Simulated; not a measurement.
# Electron bands of Al₂O₃ by PBEsol and r²SCAN

Al₂O₃ in the trigonal space group P3̄m1, with a = 2.988 Å and c = 8.024 Å. The same cell and path were run with PBEsol and r²SCAN. Each set has its zero at its own valence-band top.

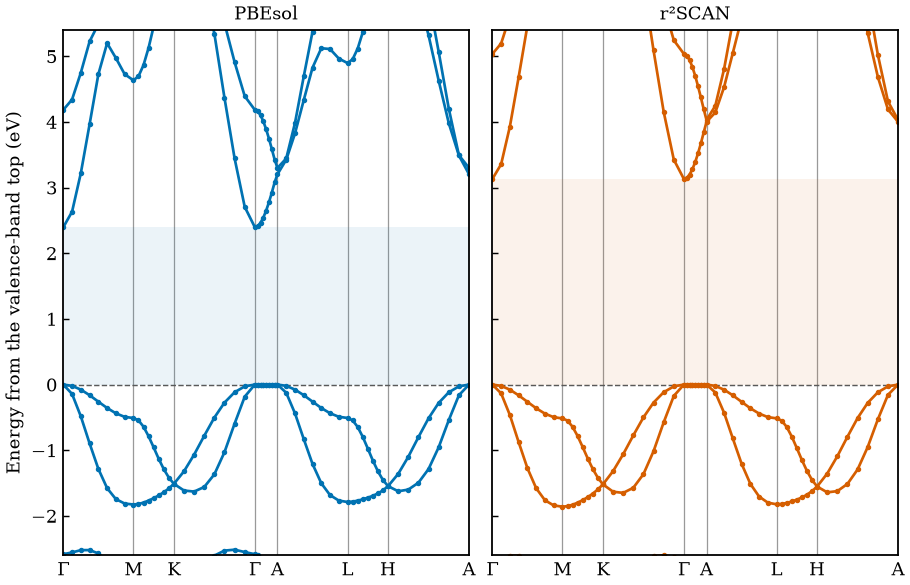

```
functional  gap on the path (eV)  smallest vertical gap (eV)  valence top  conduction bottom
    PBEsol                  2.40                        2.40      Γ and A                  Γ
    r²SCAN                  3.13                        3.13      Γ and A                  Γ
```

r²SCAN gives the widest gap on this path, 3.13 eV, and PBEsol the narrowest, 2.40 eV: 0.73 eV apart. Both band edges stay at the same points. This is not the usual form of Al₂O₃, which has the space group R3̄c.

Unless a measurement is named, the values are calculated.

Run times and hardware (SCF, dense-mesh levels and bands, from a saved state, Al2O3, 5 atoms, k-mesh 9×9×4, cutoff 600 eV, dense mesh 18×18×6), all on 4 threads of Intel Xeon Platinum 8488C (Sapphire Rapids), shared host:

| level | wall time |
| --- | --- |
| PBEsol | 3.3 s |
| r2SCAN | 5 s |

Each time is that of one step. Some steps read the files of earlier runs, which need not all be listed here.
